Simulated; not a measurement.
# Charge state −1 of V_F in KF (Fm-3m), part 2 of 2

How does the lattice of KF (Fm-3m) respond to V_F at charge −1, and which states lie at the filling edge? The model is a cell of 54 host atoms with 1 F taken out.

Plane-wave PAW DFT, PBEsol and HSE06; relaxation and single points of a defect supercell at fixed charge in a uniform background.

So far: Starting point; Geometry, PBEsol.

## Step 3: Relaxing the atoms, HSE06

Level of this step: plane-wave PAW DFT, HSE06; relaxation of all atoms of a supercell at fixed charge in a uniform background; PAW set soft_1.

A change of functional changes the forces, most of all where a carrier localises, so the structure is relaxed again under HSE06.

The sampling is now the zone centre alone.

The input, qm1.hrelax/input.yaml:

```yaml
crystal:
  checkpoint: "../qm1.relax.run"
  host: checkpoint
total_charge: -1
basis:
  ecutwfc: 420
  xc_grid: 2
hamiltonian:
  xc: hse06
  pseudopotentials: { kind: paw, paw: { folder: soft_1 } }
kpoints:
  mp_grid: { grid: [1, 1, 1] }
scf:
  occupations: { method: fixed }
  max_iter: 60
output:
  forces: true
  charged_corrections:
    epsilon: 2.02
    static_epsilon: 6.21
    defect_position: [0.5, 0.5, 0.5]
relax:
  f_tol: 0.03
  max_steps: 40
  escape_saddle: false
checkpoint:
  read: "../qm1.relax.run"
  write: "../qm1.hrelax.run"
  compress: false
  write_wavefunctions: true
  write_every: 100000
```

Started as:

```
$ dft run input.yaml --threads 4 --pin off --max-ram 14131MiB --backend cpu --events-out ev --progress --plain --runs-dir out
```

Numbers of over 12 decimals in the logs are rounded to 6 here.

The program printed:

```text
[...]
Warning: checkpoint.read: hamiltonian.xc differs: saved pbesol, current hse06; the SCF iterates under this deck's functional from the saved state
crystal.checkpoint: the structure is that of <dir>, a `relax` run, at its step 4: its result, under pbesol at a charge of -1 e; 53 atoms read, 0 with a starting moment; this deck's functional is hse06; crystal.structure_sha256 for this input is
exact exchange: scf.exx.singularity resolves to wigner_seitz, which cuts the screened interaction at the faces of the exchange supercell's Wigner-Seitz cell, so that each pair interacts once, at the shortest of its separations (the periodic images that this [...]
[...]
davidson cushion auto → on  (no smearing: the cushion is to keep the highest requested band from converging to the state above it; pin scf.eigensolver.cushion to override)
Crystal: 53 atoms, lattice volume = 1009.949 Å³
Basis set: ecut = 420 eV, 19795 PW (Γ), exchange–correlation on 160×160×160 points (8 copies of the dense FFT grid, shifted against one another)
Bands: 266, of which v1, the nominal top of the filled ones, is band 213 counted from 1 (212 counted from 0)
Symmetry: 1 space group operations
[...]
k-points: 1
[...]
SCF iter   9: F=-62598.262923 eV  HF=-62598.262923 eV  |F-HF|=1.19e-8  |Δ(HF+E_count)|=   7.85e-9  Δρ=1.08e-6  dr2=6.49e-9  ethr=4.16e-11  ⟨swp⟩=4.0  Hψ=755  notcnv=0
SCF 1 converged in 9 iterations: F = -62598.262923 eV  dr2 = 6.49e-9
[...]
Exchange kernel: α = 0.2500, screened, ω = 0.2079 Å⁻¹, Wigner–Seitz truncation, v(0) = 920.7640 eV·Å³, q-mesh 1×1×1, nearest image of the exchange supercell L = 11.26 Å, pair-density grid 45×45×45, without the augmentation charges, whose exchange is taken in [...]
Frozen-core exchange: fock
[...]
SCF iter   1: F=—  HF=-62617.121142 eV  |F-HF|=—  |Δ(HF+E_count)|=         —  Δρ=7.29e-3  dr2=7.11e-1  ethr=8.06e-5  ⟨swp⟩=5.0  Hψ=1447  notcnv=0
eigensolver tolerance schedule calibrated: the retry pair's looser diagonalisation under-reported the residual by θ = 0.47 (0.15/decade); [...]
SCF iter   2: F=—  HF=-62616.940501 eV  |F-HF|=—  |Δ(HF+E_count)|=   1.81e-1  Δρ=5.56e-3  dr2=1.18e-1  ethr=6.61e-5  ⟨swp⟩=5.0  Hψ=850  notcnv=0
[...]
SCF iter   7: F=-62616.996609 eV  HF=-62616.996630 eV  |F-HF|=2.06e-5  |Δ(HF+E_count)|=   1.07e-3  Δρ=4.77e-5  dr2=3.62e-5  ethr=2.11e-7  ⟨swp⟩=4.0  Hψ=844  notcnv=0
SCF 2 stopped early in 7 iterations: F = -62616.996609 eV  dr2 = 3.62e-5
  Residual-converged pass: ⟨swp⟩=4.0  Hψ=803  notcnv=0  max |occ|·‖R‖ = 6.2e-6 eV (tolerance 6.7e-6 eV)  dr2=3.68e-5  dr2_onsite=6.06e-7  max |Δocc| = 0.0e0
hybrid outer 1: dexx = +1.092e-1 eV, tail = 2.14e-4 eV
SCF iter   1: F=—  HF=-62616.997942 eV  |F-HF|=—  |Δ(HF+E_count)|=         —  Δρ=9.50e-5  dr2=7.08e-5  ethr=2.51e-7  ⟨swp⟩=4.0  Hψ=697  notcnv=0
[...]
SCF iter   4: F=-62616.997926 eV  HF=-62616.997926 eV  |F-HF|=3.09e-8  |Δ(HF+E_count)|=   2.28e-7  Δρ=2.42e-6  dr2=3.78e-8  ethr=2.01e-10  ⟨swp⟩=4.0  Hψ=727  notcnv=0
SCF 3 converged in 4 iterations: F = -62616.997926 eV  dr2 = 3.78e-8
[...]
hybrid outer 2: dexx = +4.383e-6 eV, tail = 1.37e-7 eV, Δε = 3.09e-3 eV (about 8.25e-5 eV left of the loop's levels), ΔF = 3.34e-2 eV/Å (tail 3.10e-3)
relax step   1: F+E_penalty+E_count = -62616.99792643 eV  Δ(F+E_penalty+E_count) = +0.000e0 eV  max|allowed force component| = 5.352e-2 eV/Å  Δτ_max = 0.0000 Å  (20 SCF iters, accepted)
[...]
relax step   2: F+E_penalty+E_count = -62616.98975165 eV  Δ(F+E_penalty+E_count) = +8.175e-3 eV  max|allowed force component| = 1.201e-1 eV/Å  Δτ_max = 0.0426 Å  (15 SCF iters, rejected (line search))
[...]
relax step   3: F+E_penalty+E_count = -62617.00296173 eV  Δ(F+E_penalty+E_count) = -5.035e-3 eV  max|allowed force component| = 3.762e-3 eV/Å  Δτ_max = 0.0148 Å  (13 SCF iters, accepted)
hybrid SCF converged: 3 outer / 13 inner (+0 warm-up), last move |dexx| = 2.90e-9 eV, tail = 5.03e-9 eV
Stability not checked: this state was not tested for a lower state beside it, because the functional holds exact exchange (a hybrid, or Hartree-Fock), whose exchange loop this test does not read (fock_operator; see scf.lower_state_search)
Free energy (F): -62617.002962 eV
[...]
Internal energy: -62617.002962 eV  (E = F + TS)
E sigma→0 (E₀):  -62617.002962 eV
Fermi energy:    7.131561 eV
[...]
--- Forces (eV/Å), atoms counted from 1 ---
  atom   1  K      0.00002556     0.00010157    -0.00021118
  atom   2  F      0.00028766     0.00044368     0.00010307
  [... 7 atoms left out ...]
  atom  10  F     -0.00008301    -0.00028283     0.00048749
  [... 11 atoms left out ...]
  atom  22  F      0.00052669    -0.00031433    -0.00050613
  [... 1 atom left out ...]
  atom  24  F      0.00021813    -0.00134128     0.00070759
  [... 1 atom left out ...]
  atom  26  F     -0.00033479     0.00013502    -0.00036097
  [... 1 atom left out ...]
  atom  28  K      0.00061117     0.00028315     0.00376272
  [... 3 atoms left out ...]
  atom  32  K      0.00016721     0.00235965    -0.00043107
  [... 1 atom left out ...]
  atom  34  K     -0.00355745     0.00009814    -0.00069182
  [... 9 atoms left out ...]
  atom  44  K      0.00215771     0.00006473     0.00010706
  [... 1 atom left out ...]
  atom  46  K     -0.00046387    -0.00349827    -0.00036496
  [... 3 atoms left out ...]
  atom  50  K      0.00046505    -0.00051126    -0.00178405
  [... 3 atoms left out ...]
  max |Σ_I F_I| component: 7.51e-5 eV/Å
--- Charged-cell corrections in eV (Makov–Payne, q = -1.000 e, ε = 6.210) ---
[...]
E_corr1          = +0.333762  (monopole, q²α_M/2εL)
[...]
--- Band table (eV) ---
[...]
guard bands above this table: 25 of the run's 266 bands. The solve was not asked for them (output.publish_guard_bands: true or output.eigenvalues: true publishes all)
--- Relaxed structure (3 steps of the walk, 2 accepted, 0 SCFs on fresh bases) ---
  F+E_penalty+E_count = -62617.00296173 eV   max|allowed force component| = 3.762e-3 eV/Å
  atoms:
    - { symbol: K, position: [0.000574, 0.000752, -0.000286] }
    - { symbol: F, position: [0.167142, 0.167267, 0.166153] }
    [... 7 atoms left out ...]
    - { symbol: F, position: [0.161432, 0.500664, 0.499699] }
    [... 11 atoms left out ...]
    - { symbol: F, position: [0.500637, 0.161550, 0.499658] }
    [... 1 atom left out ...]
    - { symbol: F, position: [0.500676, 0.161425, 0.838881] }
    [... 1 atom left out ...]
    - { symbol: F, position: [0.500622, 0.500748, 0.160512] }
    [... 1 atom left out ...]
    - { symbol: K, position: [0.329418, 0.329528, 0.670864] }
    [... 3 atoms left out ...]
    - { symbol: K, position: [0.329450, 0.671888, 0.328518] }
    [... 1 atom left out ...]
    - { symbol: K, position: [0.329379, 0.671954, 0.670885] }
    [... 9 atoms left out ...]
    - { symbol: K, position: [0.671751, 0.329606, 0.328545] }
    [... 1 atom left out ...]
    - { symbol: K, position: [0.671830, 0.329512, 0.670877] }
    [... 3 atoms left out ...]
    - { symbol: K, position: [0.671746, 0.671872, 0.328510] }
    [... 3 atoms left out ...]
```

Elapsed: 5.2 min, on 4 threads of Arm Neoverse V1, shared host; peak memory 2 GiB.

The steps of the relaxation:

| step | energy less that of the first step (eV) | largest force component (eV/Å) |
| --- | --- | --- |
| 1 | 0.0000 | 0.0535 |
| 2 | 0.0082 | 0.1201 |
| 3 | -0.0050 | 0.0038 |

Relaxation step 2 was tried and not accepted.

The atoms that moved most (Å):

| atom | dx | dy | dz | length |
| --- | --- | --- | --- | --- |
| F43 | -0.013 | 0.000 | 0.008 | 0.015 |
| F16 | 0.009 | -0.011 | 0.000 | 0.014 |
| F26 | -0.010 | -0.008 | 0.002 | 0.013 |
| F31 | 0.000 | -0.006 | 0.012 | 0.013 |
| F22 | -0.009 | 0.001 | -0.007 | 0.012 |
| F24 | 0.003 | 0.008 | -0.008 | 0.011 |
| K32 | 0.000 | 0.011 | -0.001 | 0.011 |
| K50 | 0.003 | 0.002 | -0.010 | 0.011 |

The largest force component ends at 0.0038 eV/Å, within the tolerance of 0.03 eV/Å. The energy fell by 0.01 eV.

The atoms nearest to the centre after the run:

| atom | distance (Å) |
| --- | --- |
| K28 | 2.716 |
| K44 | 2.722 |
| K32 | 2.724 |
| K46 | 2.729 |
| K34 | 2.730 |
| K50 | 2.736 |
| F22 | 3.810 |
| F10 | 3.811 |
| F24 | 3.815 |
| F26 | 3.816 |
| F12 | 3.816 |
| F39 | 3.820 |
| F16 | 3.821 |
| F29 | 3.824 |
| F43 | 3.825 |
| F31 | 3.826 |

## Step 4: Levels and charges at this geometry

The energy is taken again at one point at (¼, ¼, ¼), on the same structure. This run also reports how far each state near the gap is spread.

The sampling is now one point at (¼, ¼, ¼).

The input, qm1.hybq/input.yaml:

```yaml
crystal:
  checkpoint: "../qm1.hrelax.run"
  host: checkpoint
total_charge: -1
basis:
  ecutwfc: 420
  xc_grid: 2
hamiltonian:
  xc: hse06
  pseudopotentials: { kind: paw, paw: { folder: soft_1 } }
kpoints:
  mp_grid: { grid: [1, 1, 1], shift: [0.25, 0.25, 0.25] }
scf:
  occupations: { method: fixed }
  max_iter: 60
output:
  forces: true
  charged_corrections:
    epsilon: 2.02
    static_epsilon: 6.21
    defect_position: [0.5, 0.5, 0.5]
  eigenvalues: true
  eigenstates: { localisation: true }
  populations: true
checkpoint:
  read: "../qm1.hrelax.run"
  write: "../qm1.hybq.run"
  compress: false
  write_wavefunctions: false
  write_every: 100000
```

The program printed:

```text
[...]
Warning: kpoints.mp_grid.shift: disabling space-group detection — at a shift other than 0 and half a step a hybrid functional's run that is held to the crystal's symmetry can end above its lowest state, and by default nothing tells of it, so the full k-mesh [...]
[...]
Crystal: 53 atoms, lattice volume = 1009.949 Å³
Basis set: ecut = 420 eV, 19795 PW (Γ), exchange–correlation on 160×160×160 points (8 copies of the dense FFT grid, shifted against one another)
Bands: 266, of which v1, the nominal top of the filled ones, is band 213 counted from 1 (212 counted from 0)
Symmetry: 1 space group operations
k-points: 1
[...]
Stability of the state it starts from, as read at its close in the unpolarized treatment: not read, because the functional holds exact exchange (a hybrid, or Hartree-Fock), whose exchange loop this test does not read (fock_operator)
[...]
atom  50  K     -0.00257926    -0.00357700    -0.03434951
  [... 3 atoms left out ...]
  max |Σ_I F_I| component: 2.11e-5 eV/Å
--- Charged-cell corrections in eV (Makov–Payne, q = -1.000 e, ε = 2.020 of the electrons, 6.210 with the ions) ---
[...]
E_corr1          = +1.026070  (monopole, q²α_M/2εL)
  F Makov-Payne    = n/a  (the rows are of the electrons' constant alone; dft place-levels tells what screens the charge)
[...]
--- Band table (eV) ---
[...]
--- Löwdin populations: 53 sites ---
  site symbol       q [e]
     0      K      8.1543
     1      F      7.8061
  [... 7 atoms left out ...]
     9      F      7.8113
  [... 11 atoms left out ...]
    21      F      7.8113
  [... 1 atom left out ...]
    23      F      7.8110
  [... 1 atom left out ...]
    25      F      7.8113
  [... 1 atom left out ...]
    27      K      8.3370
  [... 3 atoms left out ...]
    31      K      8.3369
  [... 1 atom left out ...]
    33      K      8.3372
  [... 9 atoms left out ...]
    43      K      8.3369
  [... 1 atom left out ...]
    45      K      8.3372
  [... 3 atoms left out ...]
    49      K      8.3371
  [... 3 atoms left out ...]
  spilling = 0.004705 (of n_electrons = 426.000000)
[key lines of the parts left out:]
Free energy (F): -62616.841663 eV
Fermi energy:    7.300060 eV
```

The job ended after 6 min (4 threads; peak memory 2.6 GiB).

In the SCF lines HF is the Harris–Foulkes energy and dr2 the Hartree energy of the density residual, in eV; the loop may stop once dr2 is under the threshold and the program's other checks hold. Hψ counts applications of the Hamiltonian.

Under HSE06 at one point at (¼, ¼, ¼) the largest force component on this structure is 0.04 eV/Å.

States next to the filling edge at the first k-point, on the run's own zero (eigenstates.tsv). The participation number counts the atoms that a state is spread over, of 53; bands count from 0.

| spin | band | energy (eV) | occupation | participation | largest share on | share |
| --- | --- | --- | --- | --- | --- | --- |
| both | 207 | -0.174 | 2.00 | 14.4 | F22 | 0.13 |
| both | 208 | -0.174 | 2.00 | 14.3 | F26 | 0.11 |
| both | 209 | -0.159 | 2.00 | 12.9 | F12 | 0.11 |
| both | 210 | -0.149 | 2.00 | 22.1 | F24 | 0.06 |
| both | 211 | -0.149 | 2.00 | 22.1 | F12 | 0.06 |
| both | 212 | 7.300 | 2.00 | 12.5 | K28 | 0.11 |
| both | 213 | 8.793 | 0.00 | 44.1 | K28 | 0.04 |
| both | 214 | 9.704 | 0.00 | 45.2 | K34 | 0.03 |
| both | 215 | 9.967 | 0.00 | 22.8 | K46 | 0.09 |
| both | 216 | 9.967 | 0.00 | 22.8 | K28 | 0.09 |
| both | 217 | 10.333 | 0.00 | 33.3 | K34 | 0.05 |

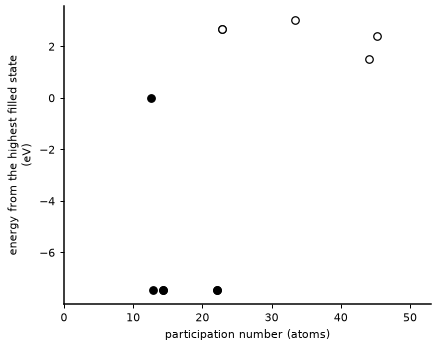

States next to the filling edge at the first k-point: energy against spread. Filled marks are occupied, open marks empty.

Under HSE06 at one point at (¼, ¼, ¼), the highest filled state is spread over 13 of 53 atoms, and the lowest empty one, 1.49 eV above it, is spread over 44 of 53 atoms.

Valence electrons by atom (Löwdin), nearest atoms first, with the excess over far atoms of the same element, which can also hold differences between inequivalent host sites (the log counts sites from 0):

| atom | distance from the centre (Å) | electrons | excess |
| --- | --- | --- | --- |
| K28 | 2.72 | 8.337 | 0.202 |
| K44 | 2.72 | 8.337 | 0.201 |
| K32 | 2.72 | 8.337 | 0.201 |
| K46 | 2.73 | 8.337 | 0.202 |
| K34 | 2.73 | 8.337 | 0.202 |
| K50 | 2.74 | 8.337 | 0.202 |
| F22 | 3.81 | 7.811 | 0.004 |
| F10 | 3.81 | 7.811 | 0.004 |

From the caveats of place-levels on the HSE06 run of this state at one point at (¼, ¼, ¼), each cut to its opening words:

- charge −1: how wide its charge is, is not read beside other atoms or cores, and a band state would take no correction
- charge −1: its alignment with the host at atomic sites is doubtful: the cell is too small to show whether the defect's potential has decayed: take a larger one

## Step 5: What came out

```yaml
charge: −1
total_moment: none, the run has no spin polarisation
energy_gained_in_the_first_finished_relaxation_of_this_state_as_set_up: 0.28 eV, from the randomly displaced start
largest_displacement_from_the_ideal_sites_hse06: 0.07 Å, counted against the far atoms
atoms_nearest_to_the_centre_hse06: K 2.72, K 2.72, K 2.72, K 2.73, K 2.73, K 2.74 Å
correction_by_place_levels_image_charge_and_alignment_hse06: 0.35 eV
highest_filled_state_at_the_first_k_point: spread over 13 of 53 atoms
lowest_empty_state_at_the_first_k_point: 1.49 eV above it, spread over 44 of 53 atoms
```

At charge −1 the cell relaxes by 0.28 eV from its start (a figure that depends in part on that start) in its first finished relaxation; after the last one (HSE06) atoms stand up to 0.07 Å from the ideal sites; at the first k-point the highest filled state is spread over 13 of 53 atoms and the lowest empty one lies 1.49 eV above it. place-levels (HSE06) holds charge −1 at 0 μB, and puts (0/−1) at 8.00 eV above the valence top, with a gap of 8.29 eV. The energy fell by 0.275 eV from the randomly displaced start; against the sites as typed, K46 ends farthest off, by 0.08 Å, once the mean shift is taken out. Under HSE06, first to last step the energy falls by 0.005 eV; the largest move, 0.015 Å, is that of F43. What this leaves open: one k-point off the zone centre stands for the whole zone.

[Logs are printed without paths, hosts, clocks, repeated set-up lines and the standing remarks that a program may print on its own settings, such as how far it seeks lower states.]

[Hosts, paths, dates, database ids (printed as entryN), source tags and the programs' standing remarks are cut or masked in the printed files.]

[A defect's name tells the site on which it was built; relaxed atoms can leave that site.]

[For some hosts the program warned that the k-mesh of the response run may be too coarse for force constants and the static dielectric constant; such warnings are not shown here.]
